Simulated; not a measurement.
## SnSeS (model structure) sheet: optical absorption

Wanted: the polarisability per area and the absorbance of a SnSeS (model structure) sheet. The cell was made here by substitution or stacking, whether or not such a phase is known.

Method: DFT, PBE, plane-wave PAW, default files, scalar-relativistic, independent-particle optical response without local fields.

### 1. The starting structure

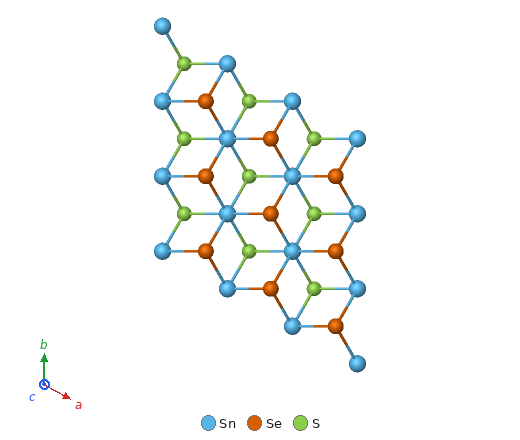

Start, viewed from above; tin blue, selenium orange, sulfur green. 3×3×1 cells are drawn. Some periodic images of atoms are drawn too.

The cell holds 3 atoms: 1 Sn, 1 Se and 1 S. Its edges and angles: a = 3.317 Å, b = 3.317 Å, c = 29.354 Å, α = 90.0°, β = 90.0°, γ = 120.0°. All Ti replaced by Sn in a single layer of TiSeS. Vacuum lies along c. The height across the vacuum is the one that the program set for its solve, not the one typed.

### 2. Relaxation

The structure was built or cut out here, so it is relaxed before any spectrum is computed.

This step: DFT, PBE, plane-wave PAW, default files, scalar-relativistic, relaxation.

The input, input.yaml:

```yaml
crystal:
  lattice:
    - [3.31702573, 0.0, 0.0]
    - [-1.65851287, 2.87262855, 0.0]
    - [0.0, 0.0, 18.92030911]
  atoms:
    - { symbol: Sn, position: [0.0, 0.0, 0.49346447] }
    - { symbol: Se, position: [0.66666667, 0.33333333, 0.57338539] }
    - { symbol: S, position: [0.33333333, 0.66666667, 0.42661461] }
  periodic: [true, true, false]
kpoints:
  mp_grid: { grid: [8, 8, 1] }
scf:
  occupations: { method: fermi_dirac, width: 0.05 }
hamiltonian:
  xc: pbe
  pseudopotentials: { kind: paw }
output:
  forces: true
  stress: true
relax:
  f_tol: 0.02
  max_steps: 50
  cell: {}
```

Command:

```
$ dft run input.yaml --threads 4 --pin off --max-ram 8192MiB --backend cpu --events-out ev --progress --plain --runs-dir out
```

Numbers of over 12 decimals in the logs are rounded to 6 here.

What it wrote:

```text
Warning: crystal.periodic: the lattice vector that does not repeat stood 0.000° off the slab's normal, 18.920 Å along it as the deck builds it. The run solves the slab on a vector along the normal, 29.354 Å long, with every atom where it was (on the deck's vector they left 16.14 Å outside them, and the widest stretch free of ions among them is 1.51 Å). A fractional position that the run reports is one of the run's ce [...]
crystal.periodic: the lattice vector that does not repeat stood 0.000° off the slab's normal, 18.920 Å along it as the deck builds it. The run solves the slab on a vector along the normal, 29.354 Å long, with every atom where it was (on the deck's vector they left 16.14 Å outside them, and the widest stretch free of ions among them is 1.51 Å). A fractional position that the run reports is one of the run's cell, which [...]
Engine: dft, aarch64-unknown-linux-gnu
Pseudopotentials: kind: paw
Pseudopotential: Sn, paw, valence charge 14, recommended cutoff 420 eV (normal), Sn.paw
Pseudopotential: Se, paw, valence charge 16, recommended cutoff 420 eV (normal), Se.paw
Pseudopotential: S, paw, valence charge 6, recommended cutoff 420 eV (normal), S.paw
Functional definition: PBE
  parameter kappa = 0.804
  parameter beta = 0.066725
  exchange = pbe_x(kappa = kappa, mu = beta*pi^2/3)
  correlation = pbe_c(beta = beta)
Crystal: 3 atoms, lattice volume = 279.701 Å³
Basis set: ecut = 420 eV, 5535 PW (Γ), exchange–correlation on 48×48×400 points (8 copies of the dense FFT grid, shifted against one another)
Bands: 22, of which v1, the nominal top of the filled ones, is band 18 counted from 1 (17 counted from 0)
Symmetry: 6 space group operations
Space group: P3m1 (ITA 156), of the structure as read, at distance tolerance 6.5e-5 Å
k-points: 10 of 64 (time reversal used)
Non-local potential: Sn, projectors of the file, l = 0: 2, l = 1: 2, l = 2: 2, l = 3: 2
Non-local potential: Se, projectors of the file, l = 0: 2, l = 1: 2, l = 2: 3, l = 3: 1
Non-local potential: S, projectors of the file, l = 0: 2, l = 1: 2, l = 2: 2
PAW form: soft (Blöchl's): semilocal exchange-correlation on the pseudo side does not see the compensation charge
PAW one-centre angular grid: Sn, 590 points (default); XC on 64 Gauss nodes
PAW one-centre angular grid: Se, 590 points (default); XC on 64 Gauss nodes
PAW one-centre angular grid: S, 110 points (default); XC on 64 Gauss nodes
Initial density: superposition of atomic densities (neutral atoms: chi_scale 0, normalization atom), corrected by the library's trained network
Initial wavefunctions: pseudopotential atomic-orbital guess
Functional: x = pbe(κ = 0.804, μ = 0.219515), c = pbe(β = 0.066725)
SCF iter   1: F=—  HF=-12393.472243 eV  |F-HF|=—  |Δ(HF+E_count)|=         —  Δρ=1.73e-3  dr2=7.97e-2  ethr=1.77e-3  ⟨swp⟩=16.8  Hψ=2039  notcnv=0
preconditioner: auto → Resta (q_TF=auto, 1.939 Å⁻¹)  ε∞=1.4  [insulator: Δε(μ)=1.020 eV  Ē_g=17.205 eV  σ=0.050 eV  W_gap=1.00  n_scr=18 (ndim 8)  ℏωp=11.3 eV  f_vac=0.776  D(μ)=0.00/eV (n_scr^D=0)  ε∞_Penn≈1.4  vacuum switching on, ρ_ref=2.1e-2 e/Å³]
SCF iter   2: F=—  HF=-12393.496863 eV  |F-HF|=—  |Δ(HF+E_count)|=   2.46e-2  Δρ=2.88e-3  dr2=2.85e-1  ethr=2.21e-4  ⟨swp⟩=6.4  Hψ=666  notcnv=0  recentre
SCF iter   3: F=—  HF=-12393.462257 eV  |F-HF|=—  |Δ(HF+E_count)|=   3.46e-2  Δρ=6.99e-4  dr2=1.48e-3  ethr=2.21e-4  ⟨swp⟩=5.4  Hψ=503  notcnv=0
SCF iter   4: F=—  HF=-12393.464559 eV  |F-HF|=—  |Δ(HF+E_count)|=   2.30e-3  Δρ=6.43e-4  dr2=2.01e-3  ethr=4.11e-6  ⟨swp⟩=4.2  Hψ=656  notcnv=0
SCF iter   5: F=—  HF=-12393.464000 eV  |F-HF|=—  |Δ(HF+E_count)|=   5.59e-4  Δρ=2.85e-4  dr2=3.61e-4  ethr=4.11e-6  ⟨swp⟩=2.4  Hψ=413  notcnv=0
SCF iter   6: F=—  HF=-12393.463905 eV  |F-HF|=—  |Δ(HF+E_count)|=   9.51e-5  Δρ=1.06e-4  dr2=9.51e-5  ethr=1.00e-6  ⟨swp⟩=3.4  Hψ=514  notcnv=0
SCF iter   7: F=—  HF=-12393.463829 eV  |F-HF|=—  |Δ(HF+E_count)|=   7.54e-5  Δρ=4.57e-5  dr2=8.16e-6  ethr=2.64e-7  ⟨swp⟩=3.0  Hψ=346  notcnv=0
SCF iter   8: F=—  HF=-12393.463827 eV  |F-HF|=—  |Δ(HF+E_count)|=   1.66e-6  Δρ=9.99e-6  dr2=4.80e-7  ethr=2.27e-8  ⟨swp⟩=3.5  Hψ=526  notcnv=0
SCF iter   9: F=-12393.463827 eV  HF=-12393.463827 eV  |F-HF|=4.86e-9  |Δ(HF+E_count)|=   1.41e-7  Δρ=1.30e-6  dr2=3.23e-9  ethr=2.78e-10  ⟨swp⟩=8.3  Hψ=1139  notcnv=0
SCF 1 converged in 9 iterations: F = -12393.463827 eV  dr2 = 3.23e-9
  greatest PAW one-centre occupation: 1.000 electrons in one spin orbital (limit 2), on the Se atom at site 1 (counted from 0), in its partial waves of l = 2
relax step   1: F+E_penalty+E_count = -12393.46382732 eV  Δ(F+E_penalty+E_count) = +0.000e0 eV  max|allowed force component| = 6.389e0 eV/Å  Δτ_max = 0.0000 Å  P = +32.986 N/m  Ω = 279.701 Å³  fix = [c, alpha, beta]  reactions: c +0.000 N/m  (9 SCF iters, dr2 threshold 1.00e-7 eV, accepted)
Crystal: 3 atoms, lattice volume = 290.807 Å³
Basis set: ecut = 420 eV, 5739 PW (Γ), exchange–correlation on 48×48×400 points (8 copies of the dense FFT grid, shifted against one another)
Initial density: handed on by an earlier stage of this run
Initial wavefunctions: those handed on with the density
iter 1 solved again at ethr=4.00e-4 eV; its pass at ethr=3.10e-3 eV (dr2=1.44e-1 eV) is discarded
SCF iter   1: F=—  HF=-12395.350912 eV  |F-HF|=—  |Δ(HF+E_count)|=         —  Δρ=5.67e-3  dr2=1.44e-1  ethr=4.00e-4  ⟨swp⟩=2.0  Hψ=1908  notcnv=0
preconditioner: auto → LDOS  [insulator: Δε(μ)=0.213 eV  Ē_g=16.327 eV  σ=0.050 eV  W_gap=0.78  n_scr=16 (ndim 8)  ℏωp=11.1 eV  f_vac=0.763  D(μ)=0.30/eV (n_scr^D=4)  ε∞_Penn≈1.5  β→1.0]
SCF iter   2: F=—  HF=-12395.376828 eV  |F-HF|=—  |Δ(HF+E_count)|=   2.59e-2  Δρ=4.40e-3  dr2=2.70e-1  ethr=4.00e-4  ⟨swp⟩=5.5  Hψ=689  notcnv=0
SCF iter   3: F=—  HF=-12395.314800 eV  |F-HF|=—  |Δ(HF+E_count)|=   6.20e-2  Δρ=1.07e-3  dr2=1.25e-2  ethr=4.00e-4  ⟨swp⟩=4.1  Hψ=469  notcnv=0
SCF iter   4: F=—  HF=-12395.312939 eV  |F-HF|=—  |Δ(HF+E_count)|=   1.86e-3  Δρ=2.83e-4  dr2=3.63e-4  ethr=3.47e-5  ⟨swp⟩=3.0  Hψ=473  notcnv=0
SCF iter   5: F=—  HF=-12395.312967 eV  |F-HF|=—  |Δ(HF+E_count)|=   2.80e-5  Δρ=8.80e-5  dr2=1.52e-4  ethr=1.01e-6  ⟨swp⟩=3.5  Hψ=442  notcnv=0
SCF iter   6: F=—  HF=-12395.312853 eV  |F-HF|=—  |Δ(HF+E_count)|=   1.14e-4  Δρ=3.70e-5  dr2=8.48e-6  ethr=4.23e-7  ⟨swp⟩=2.3  Hψ=270  notcnv=0
SCF iter   7: F=—  HF=-12395.312853 eV  |F-HF|=—  |Δ(HF+E_count)|=   6.32e-7  Δρ=1.24e-5  dr2=4.19e-7  ethr=2.36e-8  ⟨swp⟩=3.3  Hψ=438  notcnv=0
SCF iter   8: F=-12395.312853 eV  HF=-12395.312853 eV  |F-HF|=1.25e-8  |Δ(HF+E_count)|=   1.37e-7  Δρ=2.46e-6  dr2=9.67e-9  ethr=8.33e-10  ⟨swp⟩=7.6  Hψ=1054  notcnv=0
[...]
preconditioner: auto → none  [insulator: Δε(μ)=0.560 eV  Ē_g=16.042 eV  σ=0.050 eV  W_gap=0.99  n_scr=16 (ndim 8)  ℏωp=10.6 eV  f_vac=0.768  D(μ)=0.01/eV (n_scr^D=0)  ε∞_Penn≈1.4]
SCF iter   2: F=—  HF=-12396.069167 eV  |F-HF|=—  |Δ(HF+E_count)|=   1.78e-5  Δρ=1.94e-3  dr2=1.17e-1  ethr=1.25e-4  ⟨swp⟩=5.0  Hψ=516  notcnv=0  recentre
SCF iter   3: F=—  HF=-12396.063922 eV  |F-HF|=—  |Δ(HF+E_count)|=   5.24e-3  Δρ=1.65e-3  dr2=6.21e-2  ethr=1.25e-4  ⟨swp⟩=4.7  Hψ=513  notcnv=0
SCF iter   4: F=—  HF=-12396.056151 eV  |F-HF|=—  |Δ(HF+E_count)|=   7.77e-3  Δρ=4.68e-4  dr2=6.65e-4  ethr=1.25e-4  ⟨swp⟩=3.1  Hψ=352  notcnv=0
SCF iter   5: F=—  HF=-12396.056218 eV  |F-HF|=—  |Δ(HF+E_count)|=   6.67e-5  Δρ=2.48e-4  dr2=1.40e-4  ethr=1.85e-6  ⟨swp⟩=3.5  Hψ=491  notcnv=0
SCF iter   6: F=—  HF=-12396.056164 eV  |F-HF|=—  |Δ(HF+E_count)|=   5.43e-5  Δρ=6.95e-5  dr2=1.98e-5  ethr=3.90e-7  ⟨swp⟩=3.3  Hψ=419  notcnv=0
SCF iter   7: F=—  HF=-12396.056166 eV  |F-HF|=—  |Δ(HF+E_count)|=   2.11e-6  Δρ=1.80e-5  dr2=7.71e-7  ethr=5.50e-8  ⟨swp⟩=3.2  Hψ=405  notcnv=0
SCF iter   8: F=-12396.056166 eV  HF=-12396.056166 eV  |F-HF|=2.09e-8  |Δ(HF+E_count)|=   5.74e-7  Δρ=3.65e-6  dr2=3.15e-8  ethr=8.33e-10  ⟨swp⟩=7.4  Hψ=1099  notcnv=0
SCF 3 converged in 8 iterations: F = -12396.056166 eV  dr2 = 3.15e-8
relax step   3: F+E_penalty+E_count = -12396.05616645 eV  Δ(F+E_penalty+E_count) = -7.433e-1 eV  max|allowed force component| = 8.149e-1 eV/Å  Δτ_max = 0.0231 Å  P = +8.186 N/m  Ω = 319.728 Å³  energy of the carried Pulay correction = -5.496e-3 eV  fix = [c, alpha, beta]  reactions: c +0.000 N/m  (8 SCF iters, dr2 threshold 3.00e-7 eV, accepted)
[...]
relax step   4: F+E_penalty+E_count = -12396.34958673 eV  Δ(F+E_penalty+E_count) = -2.934e-1 eV  max|allowed force component| = 2.144e-1 eV/Å  Δτ_max = 0.0187 Å  P = +2.164 N/m  Ω = 349.004 Å³  energy of the carried Pulay correction = -9.077e-3 eV  fix = [c, alpha, beta]  reactions: c +0.000 N/m  (8 SCF iters, dr2 threshold 3.00e-7 eV, accepted)
[...]
relax step   5: F+E_penalty+E_count = -12396.37769598 eV  Δ(F+E_penalty+E_count) = -2.811e-2 eV  max|allowed force component| = 4.233e-2 eV/Å  Δτ_max = 0.0056 Å  P = +0.400 N/m  Ω = 360.405 Å³  energy of the carried Pulay correction = -1.038e-2 eV  fix = [c, alpha, beta]  reactions: c +0.000 N/m  (7 SCF iters, dr2 threshold 3.00e-7 eV, accepted)
[...]
relax step   6: F+E_penalty+E_count = -12396.37853999 eV  Δ(F+E_penalty+E_count) = -8.440e-4 eV  max|allowed force component| = 4.867e-3 eV/Å  Δτ_max = 0.0006 Å  P = +0.001 N/m  Ω = 363.153 Å³  energy of the carried Pulay correction = -1.069e-2 eV  fix = [c, alpha, beta]  reactions: c +0.000 N/m  (6 SCF iters, dr2 threshold 2.45e-7 eV, accepted)
[...]
relax step   7: F+E_penalty+E_count = -12396.38982766 eV  Δ(F+E_penalty+E_count) = -1.129e-2 eV  max|allowed force component| = 1.122e-2 eV/Å  Δτ_max = 0.0000 Å  P = +0.116 N/m  Ω = 363.153 Å³  fix = [c, alpha, beta]  reactions: c +0.000 N/m  stress off target by 1.16e-1 N/m on what of the cell is left free  SCF on the basis re-selected at this cell (its energy is not comparable with the rows above)  (9 SCF iters)
[...]
relax step   8: F+E_penalty+E_count = -12396.38994832 eV  Δ(F+E_penalty+E_count) = -1.207e-4 eV  max|allowed force component| = 4.924e-3 eV/Å  Δτ_max = 0.0027 Å  P = +0.019 N/m  Ω = 364.169 Å³  energy of the carried Pulay correction = -4.708e-5 eV  fix = [c, alpha, beta]  reactions: c +0.000 N/m  (6 SCF iters, dr2 threshold 2.05e-8 eV, accepted)
iter 1 solved again at ethr=3.27e-7 eV; its pass at ethr=3.10e-3 eV (dr2=1.18e-4 eV) is discarded
SCF iter   1: F=—  HF=-12396.388554 eV  |F-HF|=—  |Δ(HF+E_count)|=         —  Δρ=5.13e-5  dr2=2.07e-7  ethr=3.27e-7  ⟨swp⟩=5.6  Hψ=2515  notcnv=0
preconditioner: auto → none  [insulator: Δε(μ)=0.968 eV  Ē_g=9.398 eV  σ=0.050 eV  W_gap=1.00  n_scr=16 (ndim 8)  ℏωp=7.8 eV  f_vac=0.769  D(μ)=0.00/eV (n_scr^D=0)  ε∞_Penn≈1.7]
SCF iter   2: F=—  HF=-12396.389436 eV  |F-HF|=—  |Δ(HF+E_count)|=   8.81e-4  Δρ=2.57e-5  dr2=5.13e-8  ethr=5.74e-10  ⟨swp⟩=4.5  Hψ=628  notcnv=0
SCF iter   3: F=—  HF=-12396.389981 eV  |F-HF|=—  |Δ(HF+E_count)|=   5.45e-4  Δρ=1.56e-6  dr2=1.52e-8  ethr=1.43e-10  ⟨swp⟩=3.9  Hψ=392  notcnv=0
SCF iter   4: F=—  HF=-12396.389987 eV  |F-HF|=—  |Δ(HF+E_count)|=   6.59e-6  Δρ=1.42e-6  dr2=6.03e-8  ethr=4.22e-11  ⟨swp⟩=3.4  Hψ=361  notcnv=0  recentre
SCF iter   5: F=—  HF=-12396.389987 eV  |F-HF|=—  |Δ(HF+E_count)|=   5.46e-7  Δρ=7.93e-7  dr2=5.41e-9  ethr=4.22e-11  ⟨swp⟩=2.4  Hψ=280  notcnv=0
SCF iter   6: F=—  HF=-12396.389990 eV  |F-HF|=—  |Δ(HF+E_count)|=   3.19e-6  Δρ=2.02e-7  dr2=4.82e-10  ethr=1.50e-11  ⟨swp⟩=2.7  Hψ=293  notcnv=0
SCF iter   7: F=—  HF=-12396.389990 eV  |F-HF|=—  |Δ(HF+E_count)|=   3.95e-7  Δρ=7.29e-8  dr2=2.77e-11  ethr=1.34e-12  ⟨swp⟩=2.9  Hψ=387  notcnv=0
SCF iter   8: F=-12396.389990 eV  HF=-12396.389990 eV  |F-HF|=8.45e-9  |Δ(HF+E_count)|=   4.20e-8  Δρ=2.18e-8  dr2=2.06e-12  ethr=1.00e-12  ⟨swp⟩=9.1  Hψ=1245  notcnv=0
SCF 9 converged in 8 iterations: F = -12396.389990 eV  dr2 = 2.06e-12
relax step   9: F+E_penalty+E_count = -12396.38999029 eV  Δ(F+E_penalty+E_count) = -4.197e-5 eV  max|allowed force component| = 4.918e-3 eV/Å  Δτ_max = 0.0000 Å  P = +0.018 N/m  Ω = 364.169 Å³  fix = [c, alpha, beta]  reactions: c +0.000 N/m  stress off target by 1.85e-2 N/m on what of the cell is left free  SCF on the basis re-selected at this cell (its energy is not comparable with the rows above)  (8 SCF iters)
basis re-selected at this cell: Δ(F+E_penalty+E_count) = -4.197e-5 eV, ΔP = -0.000 N/m vs the last step (what re-selecting the basis moved, of the pressure what is left beyond the Pulay correction that the steps carried, after the strain that the cell walked since its last selection, with what the two solves' SCF thresholds leave and, on support functions, any second-order correction that the steps lacked; it is no m [...]
SCF converged after 8 iterations
Free energy (F): -12396.389990 eV
Harris-Foulkes:  -12396.389990 eV  (|F-HF|=8.45e-9)
Internal energy: -12396.389981 eV  (E = F + TS)
E sigma→0 (E₀):  -12396.389986 eV
Entropy (-TS):   -0.000009 eV (-0.003 meV/atom)
Fermi energy:    -5.745853 eV
--- Per-component energies (eV) ---
  E_band       = -979.954311
  E_kinetic    = 410.980735
  E_local      = -59437.105618  (includes V_loc(G=0)·N_el)
  E_nonlocal   = -597.911562
  E_hartree    = 29536.313804
  E_xc         = -581.412916
  E_vxc        = -278.843078  (∫ρ·V_xc dr)
  E_paw        = -6653.327695  (= ΣΔE_a)
  E_vpaw       = -149.701791  (= ΣTr[D̂ρ^β])
  E_aug_tail   = -0.000608  (compensation charges beyond the density's cutoff)
  E_ewald      = 24926.073880
  E_smearing   = -0.000009  (= −TS)
  E_closure    = 0.000000  (closes the sum)
  Σ components = -12396.389990   (vs F -12396.389990, Δ=0.00e0)
--- Forces (eV/Å), atoms counted from 1 ---
  atom   1  Sn    -0.00000000    -0.00000000    -0.00491773
  atom   2  Se    -0.00000000    -0.00000000     0.00268968
  atom   3  S      0.00000000     0.00000000     0.00222833
  max |Σ_I F_I| component: 2.79e-7 eV/Å
--- 2D stress c σ (N/m, compression-positive) ---
        0.018475      -0.000000       0.000000
       -0.000000       0.018475      -0.000000
        0.000000      -0.000000       0.000000
  P = ½ c Tr σ = 0.0185 N/m
--- Relaxed structure (7 steps of the walk, 7 accepted, 2 SCFs on fresh bases) ---
  F+E_penalty+E_count = -12396.38999029 eV   max|allowed force component| = 4.918e-3 eV/Å   (the final SCF, on the basis selected at the relaxed cell)
  cell:  # Å, volume = 364.1692 Å³
    - [3.784891, 3.293926723433142e-9, 0]
    - [-1.892446, 3.277812, 0]
    - [0, 0, 29.353897]
  atoms:
    - { symbol: Sn, position: [-1.943685556166281e-19, 1.9436855561662993e-19, 0.319095] }
    - { symbol: Se, position: [0.666667, 0.333333, 0.374107] }
    - { symbol: S, position: [0.333333, 0.666667, 0.269423] }
```

Elapsed: 16 s, on 4 threads of Arm Neoverse V2, shared host; peak memory 0.61 GiB.

With the open boundary the program solves in a cell lengthened to 29.4 Å along the normal; volumes below are of that cell.

The steps of the relaxation:

| step | energy less that of the first step (eV) | largest force component (eV/Å) | volume (Å³) |
| --- | --- | --- | --- |
| 1 | 0.0000 | 6.3894 | 279.70 |
| 2 | -1.8490 | 1.8447 | 290.81 |
| 3 | -2.5923 | 0.8149 | 319.73 |
| 4 | -2.8858 | 0.2144 | 349.00 |
| 5 | -2.9139 | 0.0423 | 360.40 |
| 6 | -2.9147 | 0.0049 | 363.15 |
| 7* | -2.9260 | 0.0112 | 363.15 |
| 8 | -2.9261 | 0.0049 | 364.17 |
| 9* | -2.9262 | 0.0049 | 364.17 |

Relaxation steps marked * repeat the geometry before them on a plane-wave basis chosen anew for their cell, so energy and pressure can jump there.

Forces are held to the 6 operations that the run works with; a distortion that breaks them can't arise in this run.

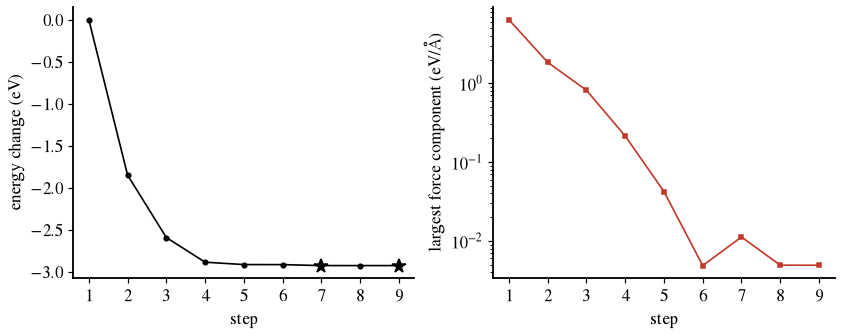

Energy and largest force along the relaxation. Stars mark steps on a basis chosen anew.

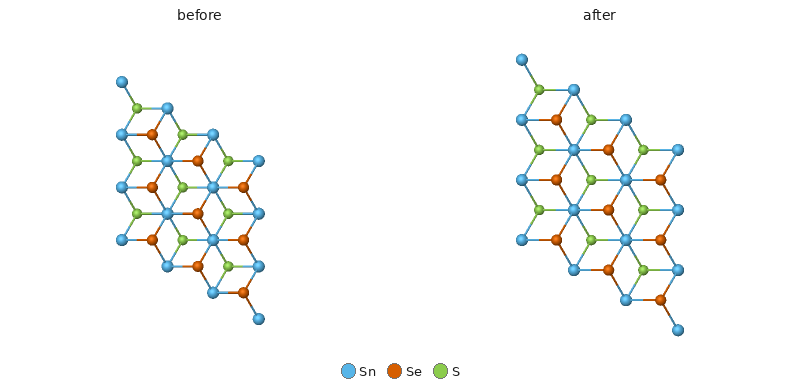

Before and after, at one scale.

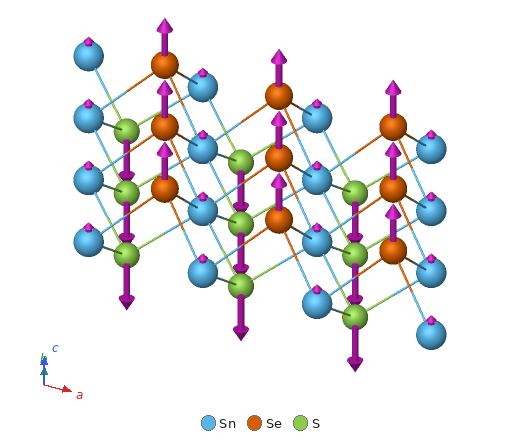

Displacements in the relaxation, exaggerated, measured against the changing cell; the longest in the cell stands for 0.16 Å. 3×3×1 cells are drawn. Some periodic images of atoms are drawn too.

| cell as run | before | after | change |
| --- | --- | --- | --- |
| a (Å) | 3.317 | 3.785 | +14.1 % |
| b (Å) | 3.317 | 3.785 | +14.1 % |

The atoms that moved most (Å, along periodic axes as changes of fractional coordinates times the final cell, across vacuum about the mean position):

| atom | dx | dy | dz | length |
| --- | --- | --- | --- | --- |
| S3 | 0.000 | 0.000 | -0.163 | 0.163 |
| Se2 | 0.000 | 0.000 | 0.133 | 0.133 |
| Sn1 | 0.000 | 0.000 | 0.030 | 0.030 |

The relaxed structure:

```xyz
3
Lattice="3.7849 0.0000 0.0000 -1.8924 3.2778 0.0000 0.0000 0.0000 29.3539" Properties=species:S:1:pos:R:3
Sn    0.0000    0.0000    9.3667
Se    1.8924    1.0926   10.9815
S     0.0000    2.1852    7.9086
```

The relaxation ends with a largest force component of 0.0049 eV/Å.

(Part 1 of 2 ends here.)

[Logs are printed without paths, hosts, clocks, repeated set-up lines and the standing remarks that a program may print on its own settings, such as how far it seeks lower states.]

[Hosts, paths, dates, database ids (printed as entryN), source tags and the programs' standing remarks are cut or masked in the printed files.]
